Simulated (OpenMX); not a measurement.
# A series of single points on ZrC

System: ZrC (Fm-3m, 2 atoms in the cell).
Method: Kohn-Sham DFT of a periodic cell, PBE, OpenMX 2013 PBE set, no spin polarisation (OpenMX 3.8.5).

The 7 runs differ only in the geometry, by an even scaling of the cell at fixed fractional positions. The structure derives from an entry of the Crystallography Open Database.

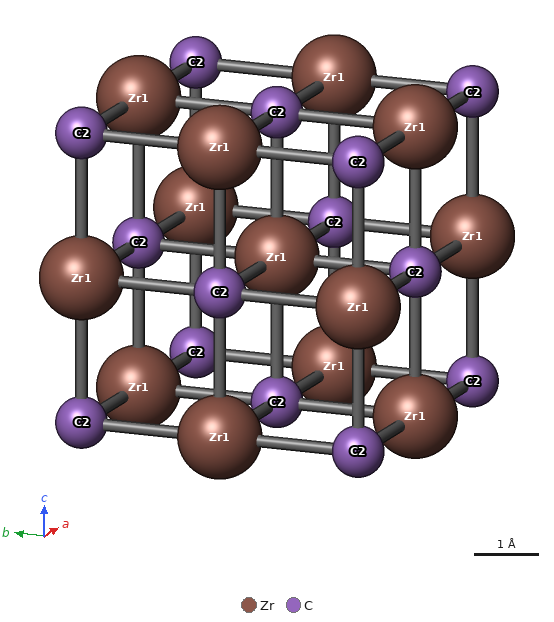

Figure 1. The structure of run 4 (ball-and-stick view of the cell 4 times as large as that of the calculation, set on its symmetry axes, seen at an oblique angle; atoms are numbered from 1 in the order of the input).

## Input of run 4
```
System.CurrrentDirectory             ./
System.Name                          ZrC
DATA.PATH                            ./DFT_DATA13
level.of.stdout                      1
level.of.fileout                     0
Species.Number                       2
<Definition.of.Atomic.Species
  Zr  Zr7.0-s3p2d2           Zr_PBE13
  C   C6.0-s2p2d1            C_PBE13
Definition.of.Atomic.Species>

Atoms.Number                         2
Atoms.SpeciesAndCoordinates.Unit     FRAC
<Atoms.SpeciesAndCoordinates
    1  Zr    0.5000000000    0.5000000000    0.5000000000   6.000  6.000
    2  C     0.0000000000    0.0000000000    0.0000000000   2.000  2.000
Atoms.SpeciesAndCoordinates>

Atoms.UnitVectors.Unit               Ang
<Atoms.UnitVectors
     0.0000000000    2.3650000000    2.3650000000
     2.3650000000    0.0000000000    2.3650000000
     2.3650000000    2.3650000000    0.0000000000
Atoms.UnitVectors>

scf.XcType                           GGA-PBE
scf.SpinPolarization                 off
scf.ElectronicTemperature            580.226
scf.energycutoff                     350.0
scf.maxIter                          100
scf.EigenvalueSolver                 band
scf.Kgrid                            11 11 11
scf.Mixing.Type                      rmm-diisk
scf.Init.Mixing.Weight               0.05
scf.Min.Mixing.Weight                0.001
scf.Max.Mixing.Weight                0.3
scf.Mixing.History                   25
scf.Mixing.StartPulay                8
scf.criterion                        1.0e-8
scf.stress.tensor                    on
MD.Type                              nomd
```

Command:
```bash
openmx ZrC.dat -nt 1 > ZrC.std
```

Run 3 has the same physical settings and fractional positions; its lattice vectors (Å) are:
```
   0.000000    2.349127    2.349127
   2.349127    0.000000    2.349127
   2.349127    2.349127    0.000000
```

## Results, with one run withheld

```csv
run,volume per atom (Å³),"free energy per atom, from the lowest run given (meV)"
1,12.434,27.04
2,12.699,9.77
3,12.963,?
4,13.228,0.00
5,13.493,6.21
6,13.757,18.86
7,14.022,37.07
```

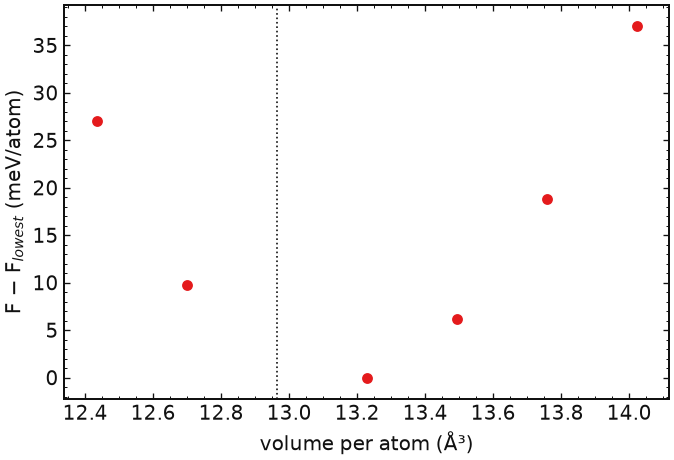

Figure 2. Free energy per atom of the runs given; the dotted line marks run 3.

Fit the runs given and predict run 3.

A cubic polynomial in V^(−2/3) (the Birch–Murnaghan form), fitted to the 6 runs given, misses them by at most 0.11 meV per atom. With x = V^(−2/3) − 0.17857 Å⁻², it reads F = 0.35408 − 1419.6 x + 6.288e+05 x² − 1.0643e+05 x³ (meV per atom). At run 3 it gives 1.00 meV per atom, and the run itself gives 0.94. The fit has its minimum at 13.127 Å³ per atom, where V d²F/dV² gives 220 GPa: the bulk modulus at this level, since symmetry fixes the shape and the positions.

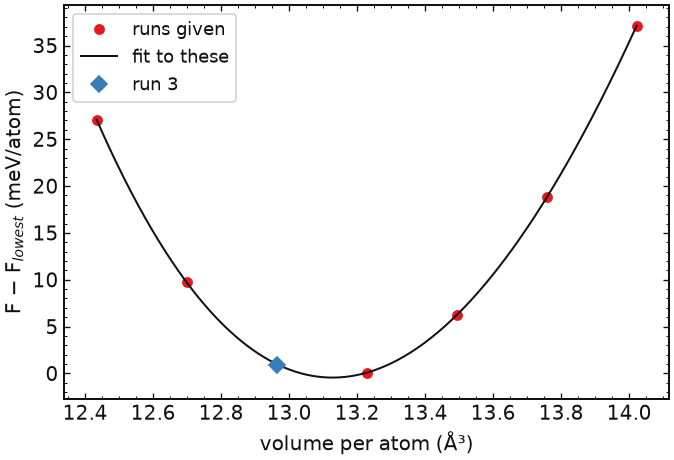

Figure 3. The fit and the withheld run.

## Some lines of the output (run 3)
```
[...]
  Cell_Volume =    174.962918287731 (Bohr^3)
        Total energy (Hartree) at MD = 1
   kloop=0
   kloop=1
   kloop=665
```

Notes: With a small basis of atomic orbitals these values can differ much from converged plane-wave results.

Time and hardware: 7 timed runs behind this (PBE single point; inputs of 2 atoms) took 1.9 to 2.7 min of wall time each (median 2.1 min), on one thread of Intel Xeon 6975P-C (Granite Rapids). The hosts were shared with other jobs.
